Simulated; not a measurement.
# Au (Fm-3m): ballistic conductance, part 2 of 3

Aim: how many channels does Au (Fm-3m) offer at the Fermi level, and how does that depend on direction?

unnamed code; plane-wave DFT, PBE, fully relativistic PAW files, spin-orbit coupling; ballistic transport by layer matching (Landauer), zero bias.

So far, lead conductance per cell (G₀): step 3 (current along the normal of (100)) 0.952.

**4. Current along the normal of (110)**

The cell is set up so that its first two vectors span the (110) plane. A perfect crystal passes every channel, so the count of right-moving states at the Fermi level is the result.

This run holds the same structure in another cell (b 2.878 → 4.070 Å, c 4.070 → 2.878 Å).

File input.yaml:

```yaml
crystal:
  lattice:
    - [2.8779245994, 0.0, 0.0]
    - [0.0, 4.07, 0.0]
    - [0.0, 0.0, 2.8779245994]
  atoms:
    - { symbol: Au, position: [0.0, 0.0, 0.0] }
    - { symbol: Au, position: [0.5, 0.5, 0.5] }
hamiltonian:
  xc: pbe
  pseudopotentials: { kind: paw_fr }
scf:
  occupations: { method: methfessel_paxton, width: 0.1 }
magnetization:
  noncollinear: true
  spin_orbit: true
kpoints:
  mp_grid: { grid: [14, 10, 14] }
output:
  transmission:
    leads: [[0, 0]]
    kmesh: [26, 18]
    e_range: [-0.27, 0.27]
    de: 0.036
```

On the command line:

```sh
$ dft run input.yaml --threads 2 --pin off --max-ram 4096MiB --backend cpu --events-out ev --progress --plain --runs-dir out
```

Numbers of over 12 decimals in the logs are rounded to 6 here.

What it wrote:

```text
[...]
Crystal: 2 atoms, lattice volume = 33.710 Å³
Basis set: ecut = 420 eV, 673 PW (Γ)
Bands: 46, of which v1, the nominal top of the filled ones, is band 38 counted from 1 (37 counted from 0)
Symmetry: 32 space group operations + 32 with time reversal
[...]
k-points: 216 of 1960
Projection manifold: j_resolved (fully-relativistic pseudo-atomic orbitals)
[...]
SCF iter   1: F=—  HF=-26374.098462 eV  |F-HF|=—  |Δ(HF+E_count)|=         —  Δρ=6.91e-2  dr2=1.76e0  dr2_m=0.00e0 (ungated)  ethr=3.10e-3  |M|=0.00e0 ∫|m|=0.00e0 μB  |m|>n=0.0e0 m-floor=0.0e0 τ_xc=0.0e0  β_m=0.30  ⟨swp⟩=7.1  Hψ=21644  notcnv=0  defer=92
[...]
SCF iter   8: F=-26373.559799 eV  HF=-26373.559799 eV  |F-HF|=7.24e-10  |Δ(HF+E_count)|=   3.25e-8  S|Δr|=    0.00e0  Δρ=3.84e-6  dr2=3.36e-9  dr2_m=0.00e0 (ungated)  ethr=2.63e-10  |M|=0.00e0 ∫|m|=0.00e0 μB  |m|>n=0.0e0 m-floor=0.0e0 τ_xc=0.0e0  ⟨swp⟩=7.5  Hψ=14228  notcnv=0
SCF 1 converged in 8 iterations: F = -26373.559799 eV  dr2 = 3.36e-9
[...]
transmission: 56 of 560 steps passed
transmission: 112 of 560 steps passed
[...]
transmission: 560 of 560 steps passed
SCF converged after 8 iterations
[...]
Magnetization: |M| = 0.0000 μB,  M = (+0.0000, +0.0000, +0.0000) μB
Absolute magnetization: 0.0000 μB (∫|m|)
  site 0: m = (+0.0000, +0.0000, +0.0000) μB, |m| = 0.0000 μB  (R = 1.19 Å)
  site 1: m = (+0.0000, +0.0000, +0.0000) μB, |m| = 0.0000 μB  (R = 1.19 Å)
Free energy (F): -26373.559799 eV
[...]
Internal energy: -26373.559421 eV  (E = F + TS)
E sigma→0 (E₀):  -26373.559704 eV
Entropy (-TS):   -0.000377 eV (-0.189 meV/atom)
Fermi energy:    21.080302 eV
[...]
--- Band table (eV; the first three rows and the last of 216) ---
  k-point 0: bands = [... 34 lower, 18.9560, 18.9560, 19.9788, 19.9788, 21.7239, 21.7239, 26.8903, 26.8903, ... 4 higher]
  k-point 1: bands = [... 34 lower, 18.7778, 18.7778, 19.7678, 19.7678, 22.2740, 22.2740, 26.7494, 26.7494, ... 4 higher]
  k-point 2: bands = [... 34 lower, 18.5222, 18.5222, 19.4867, 19.4867, 23.3988, 23.3988, 26.2931, 26.2931, ... 4 higher]
  k-point 215: bands = [... 34 lower, 19.4035, 19.4035, 25.7627, 25.7627, 25.7627, 25.7627, 26.5610, 26.5610, ... 4 higher]
--- Transmission ---
  basis      : 101 plane waves across, 4 finite elements along
  points     : 140, standing for a mesh of 26 x 18
[...]
crystal 0  : Au2, at the sites [0, 0], period 2.8779 Å: whole cells are its period
[...]
filled         : 17.8 meV over the level at which it is neutral
    channels       : 2.782051e0 of both spins
[...]
slowest decay  : 0.0925 /Å at (0.0769, 0.4444)
```

Wall time 3.5 min (2 threads of AMD EPYC 9R45, shared host); peak memory 0.75 GiB.

Numbers from this step:

```yaml
cell_area: 11.71 Å²
ballistic_conductance_of_the_lead: 9.22e14 S/m²
estimated_errors_of_the_lead_s_conductance: 0, 5.3, 0.3 % (band edges, k-mesh, distance from neutral)
lead_conductance_per_cell: 1.393 G₀
```

Both spins together. Open channels, zone mean, lead against energy, zero at the Fermi level:

| energy (eV) | open channels, zone mean, lead |
| --- | --- |
| -0.270 | 2.74 |
| -0.234 | 2.74 |
| -0.198 | 2.74 |
| -0.162 | 2.76 |
| -0.126 | 2.75 |
| -0.090 | 2.75 |
| -0.054 | 2.76 |
| -0.018 | 2.76 |
| 0.018 | 2.78 |
| 0.054 | 2.85 |
| 0.090 | 2.83 |
| 0.126 | 2.83 |
| 0.162 | 2.82 |
| 0.198 | 2.80 |
| 0.234 | 2.82 |
| 0.270 | 2.82 |

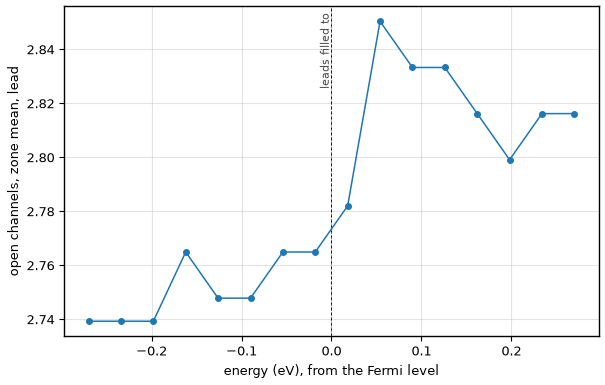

Open channels, zone mean, lead against energy.

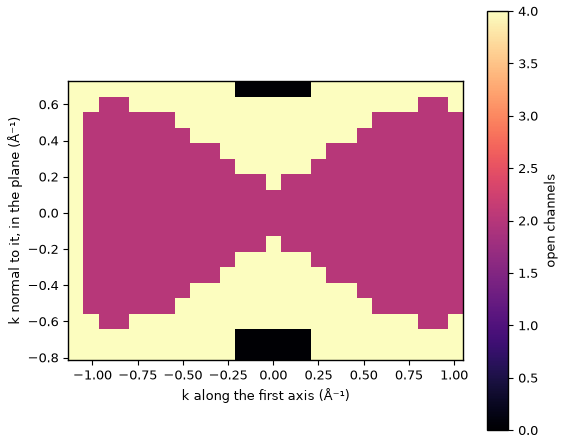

Open channels over k1 and k2. At -0.0180 eV from the Fermi level (the log's summary may quote the solved energy on the other side of it), spin spinor.

Spin spinor, k parallel (0, 0); listed up to 1.5 Å⁻¹. The Im kz of the slowest decaying states by energy, zero at the Fermi level:

| energy (eV) | decay 1 (Å⁻¹) | decay 2 (Å⁻¹) | decay 3 (Å⁻¹) | decay 4 (Å⁻¹) |
| --- | --- | --- | --- | --- |
| -0.270 | 0.142 | 0.506 | 0.550 | 0.808 |
| -0.234 | 0.141 | 0.510 | 0.551 | 0.810 |
| -0.198 | 0.140 | 0.513 | 0.551 | 0.812 |
| -0.162 | 0.139 | 0.517 | 0.551 | 0.814 |
| -0.126 | 0.138 | 0.521 | 0.552 | 0.816 |
| -0.090 | 0.136 | 0.524 | 0.552 | 0.818 |
| -0.054 | 0.134 | 0.527 | 0.552 | 0.820 |
| -0.018 | 0.132 | 0.531 | 0.553 | 0.822 |
| 0.018 | 0.130 | 0.534 | 0.553 | 0.824 |
| 0.054 | 0.128 | 0.537 | 0.553 | 0.826 |
| 0.090 | 0.125 | 0.540 | 0.554 | 0.828 |
| 0.126 | 0.122 | 0.543 | 0.554 | 0.830 |
| 0.162 | 0.119 | 0.545 | 0.554 | 0.831 |
| 0.198 | 0.116 | 0.548 | 0.554 | 0.833 |
| 0.234 | 0.112 | 0.551 | 0.554 | 0.835 |
| 0.270 | 0.108 | 0.553 | 0.555 | 0.836 |

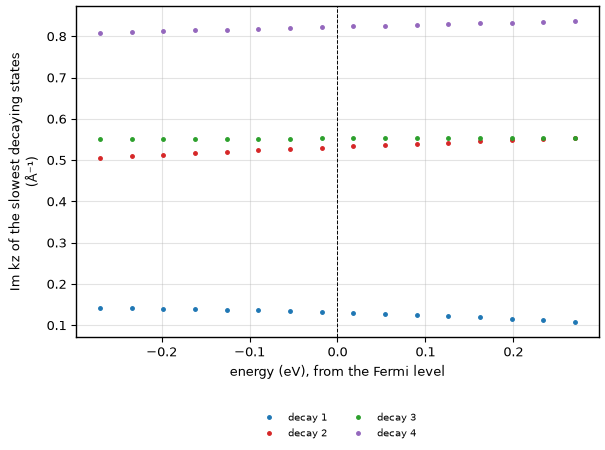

Im kz of the slowest decaying states, plotted against energy.

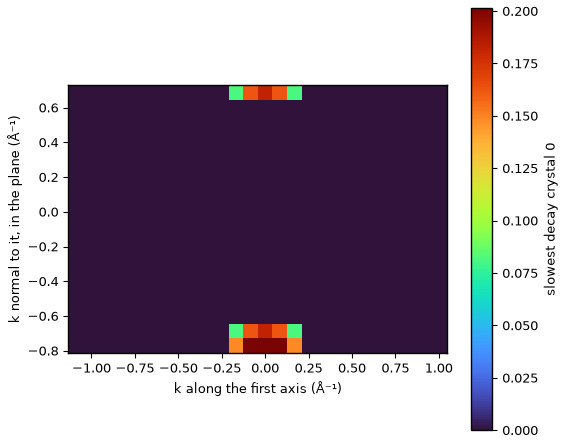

Slowest decay crystal 0 over k1 and k2. At -0.0180 eV from the Fermi level (the log's summary may quote the solved energy on the other side of it), spin spinor.

The ballistic conductance of the lead is 9.2e14 S/m², 3.4 % over the 8.9e14 S/m² of the last finished run, within the error estimates, leads' steps apart, of 5 and 5.3 %.

**5. Current along the normal of (111)**

System of this step: Au. It takes space group Fm-3m (No. 225, cubic). The conventional cell has a = 4.070 Å, b = 4.070 Å, c = 4.070 Å, α = 90.00°, β = 90.00°, γ = 90.00°. Nearest to Au lie 12 Au at 2.88 Å. built on the (1 1 1) plane.

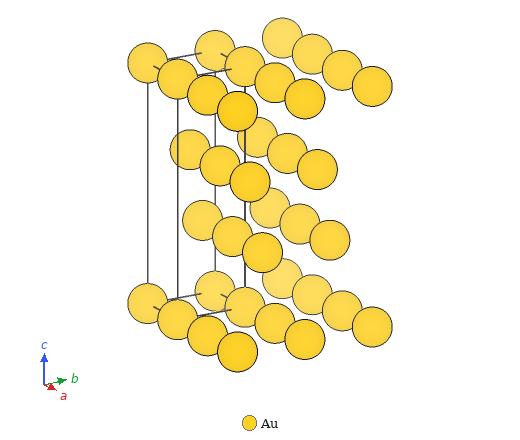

The cell of this step (gold yellow). 3×2×1 cells are drawn. Some periodic images of atoms are drawn too.

input.yaml, the sections that differ from step 4:

```yaml
crystal:
  lattice:
    - [2.8779245994, 0.0, 0.0]
    - [-1.4389622997, 2.4923558133, 0.0]
    - [0.0, 0.0, 7.0494467868]
  atoms:
    - { symbol: Au, position: [0.0, 0.0, 0.0] }
    - { symbol: Au, position: [0.3333333333, 0.6666666667, 0.3333333333] }
    - { symbol: Au, position: [0.6666666667, 0.3333333333, 0.6666666667] }
kpoints:
  mp_grid: { grid: [16, 16, 6] }
output:
  transmission:
    leads: [[0, 0]]
    kmesh: [30, 30]
    e_range: [-0.27, 0.27]
    de: 0.036
# hamiltonian, scf, magnetization: as in step 4
```

What it wrote:

```text
[...]
Crystal: 3 atoms, lattice volume = 50.564 Å³
Basis set: ecut = 420 eV, 995 PW (Γ)
Bands: 70, of which v1, the nominal top of the filled ones, is band 57 counted from 1 (56 counted from 0)
Symmetry: 36 space group operations + 36 with time reversal
[...]
k-points: 162 of 1536
Projection manifold: j_resolved (fully-relativistic pseudo-atomic orbitals)
[...]
SCF iter   1: F=—  HF=-39561.149388 eV  |F-HF|=—  |Δ(HF+E_count)|=         —  Δρ=6.93e-2  dr2=2.65e0  dr2_m=0.00e0 (ungated)  ethr=3.10e-3  |M|=0.00e0 ∫|m|=0.00e0 μB  |m|>n=0.0e0 m-floor=0.0e0 τ_xc=0.0e0  β_m=0.30  ⟨swp⟩=6.5  Hψ=25146  notcnv=0  defer=244
[...]
SCF iter   8: F=-39560.340370 eV  HF=-39560.340370 eV  |F-HF|=9.39e-10  |Δ(HF+E_count)|=   4.34e-8  S|Δr|=    0.00e0  Δρ=4.04e-6  dr2=6.02e-9  dr2_m=0.00e0 (ungated)  ethr=1.75e-10  |M|=0.00e0 ∫|m|=0.00e0 μB  |m|>n=0.0e0 m-floor=0.0e0 τ_xc=0.0e0  ⟨swp⟩=8.2  Hψ=17697  notcnv=0
SCF 1 converged in 8 iterations: F = -39560.340370 eV  dr2 = 6.02e-9
[...]
transmission: 90 of 819 steps passed
transmission: 171 of 819 steps passed
[...]
transmission: 819 of 819 steps passed
SCF converged after 8 iterations
[...]
Magnetization: |M| = 0.0000 μB,  M = (+0.0000, +0.0000, +0.0000) μB
Absolute magnetization: 0.0000 μB (∫|m|)
  site 0: m = (+0.0000, +0.0000, +0.0000) μB, |m| = 0.0000 μB  (R = 1.19 Å)
  site 1: m = (+0.0000, +0.0000, +0.0000) μB, |m| = 0.0000 μB  (R = 1.19 Å)
  site 2: m = (+0.0000, +0.0000, +0.0000) μB, |m| = 0.0000 μB  (R = 1.19 Å)
Free energy (F): -39560.340370 eV
[...]
Internal energy: -39560.340925 eV  (E = F + TS)
E sigma→0 (E₀):  -39560.340509 eV
Entropy (-TS):   0.000555 eV (0.185 meV/atom)
Fermi energy:    21.037981 eV
[...]
--- Band table (eV; the first three rows and the last of 162) ---
  k-point 0: bands = [... 53 lower, 18.3091, 18.3091, 18.3091, 18.8442, 18.8442, 18.8442, 18.8442, 28.8081, ... 9 higher]
  k-point 1: bands = [... 53 lower, 18.0337, 18.5508, 18.5508, 18.6931, 18.6931, 19.1251, 19.1251, 26.7423, ... 9 higher]
  k-point 2: bands = [... 53 lower, 18.3050, 18.5041, 18.5041, 19.2959, 19.2959, 19.3282, 19.3282, 24.9985, ... 9 higher]
  k-point 161: bands = [... 53 lower, 19.0951, 23.7288, 23.7288, 23.7288, 23.7288, 24.6160, 24.6160, 25.2412, ... 9 higher]
--- Transmission ---
  basis      : 61 plane waves across, 9 finite elements along
  points     : 91, standing for a mesh of 30 x 30
[...]
crystal 0  : Au3, at the sites [0, 0], period 7.0494 Å: whole cells are its period
[...]
filled         : 20.4 meV under the level at which it is neutral
    channels       : 1.566667e0 of both spins
[...]
slowest decay  : 0.0154 /Å at (0.0667, 0.0333)
```

Elapsed: 2.3 min, on 2 threads; peak memory 0.99 GiB.

This step gave:

```yaml
free_energy: -39560.3404 eV
energy_at_zero_smearing: -39560.3405 eV
fermi_energy: 21.04 eV
cell_area: 7.173 Å²
ballistic_conductance_of_the_lead: 8.54e14 S/m²
estimated_errors_of_the_lead_s_conductance: 0, 4, 0.3 % (band edges, k-mesh, distance from neutral)
lead_conductance_per_cell: 0.7910 G₀
```

Both spins together. Open channels, zone mean, lead against energy, zero at the Fermi level:

| energy (eV) | open channels, zone mean, lead |
| --- | --- |
| -0.270 | 1.51 |
| -0.234 | 1.57 |
| -0.198 | 1.57 |
| -0.162 | 1.59 |
| -0.126 | 1.57 |
| -0.090 | 1.59 |
| -0.054 | 1.59 |
| -0.018 | 1.59 |
| 0.018 | 1.57 |
| 0.054 | 1.57 |
| 0.090 | 1.57 |
| 0.126 | 1.58 |
| 0.162 | 1.61 |
| 0.198 | 1.61 |
| 0.234 | 1.58 |
| 0.270 | 1.67 |

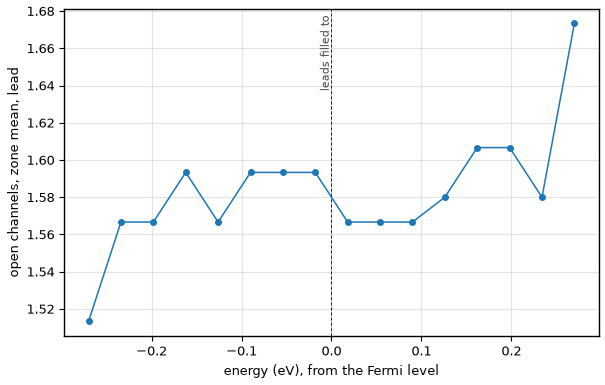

Open channels, zone mean, lead against energy.

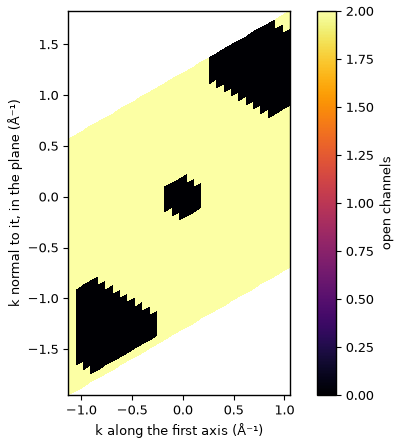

Open channels over k1 and k2. At -0.0180 eV from the Fermi level (the log's summary may quote the solved energy on the other side of it), spin spinor.

Spin spinor, k parallel (0, 0); listed up to 1.5 Å⁻¹. Table of Im kz of the slowest decaying states by energy, zero at the Fermi level:

| energy (eV) | decay 1 (Å⁻¹) | decay 2 (Å⁻¹) | decay 3 (Å⁻¹) | decay 4 (Å⁻¹) |
| --- | --- | --- | --- | --- |
| -0.270 | 0.147 | 0.535 | 0.587 | 0.849 |
| -0.234 | 0.149 | 0.540 | 0.591 | 0.851 |
| -0.198 | 0.150 | 0.545 | 0.594 | 0.853 |
| -0.162 | 0.152 | 0.55 | 0.598 | 0.855 |
| -0.126 | 0.153 | 0.555 | 0.601 | 0.857 |
| -0.090 | 0.155 | 0.559 | 0.605 | 0.858 |
| -0.054 | 0.156 | 0.564 | 0.608 | 0.860 |
| -0.018 | 0.157 | 0.568 | 0.611 | 0.862 |
| 0.018 | 0.158 | 0.573 | 0.614 | 0.863 |
| 0.054 | 0.160 | 0.577 | 0.618 | 0.865 |
| 0.090 | 0.161 | 0.581 | 0.621 | 0.866 |
| 0.126 | 0.162 | 0.585 | 0.624 | 0.868 |
| 0.162 | 0.162 | 0.589 | 0.627 | 0.869 |
| 0.198 | 0.163 | 0.593 | 0.630 | 0.870 |
| 0.234 | 0.164 | 0.597 | 0.633 | 0.872 |
| 0.270 | 0.165 | 0.601 | 0.635 | 0.873 |

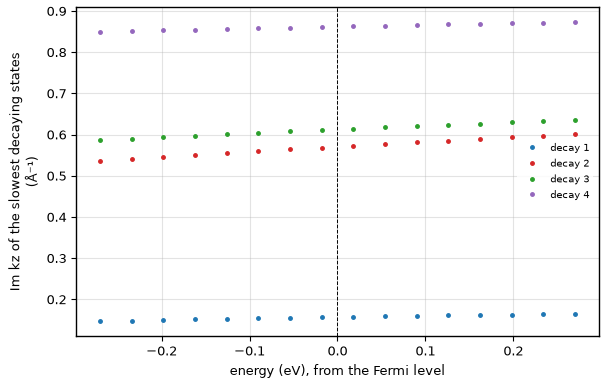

Im kz of the slowest decaying states against energy.

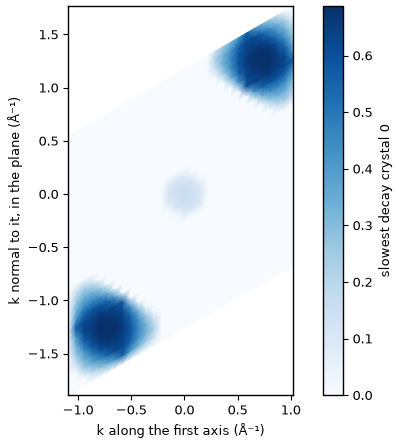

Slowest decay crystal 0 over k1 and k2. At -0.0180 eV from the Fermi level (the log's summary may quote the solved energy on the other side of it), spin spinor.

The ballistic conductance of the lead is 8.5e14 S/m², 7.3 % under the 9.2e14 S/m² of the last finished run, no more than the error estimates, leads' steps apart, of 5.3 and 4 % together.

[end of part 2 of 3]

[Logs are printed without paths, hosts, clocks, repeated set-up lines and the standing remarks that a program may print on its own settings, such as how far it seeks lower states.]

[Hosts, paths, dates, database ids (printed as entryN), source tags and the programs' standing remarks are cut or masked in the printed files.]
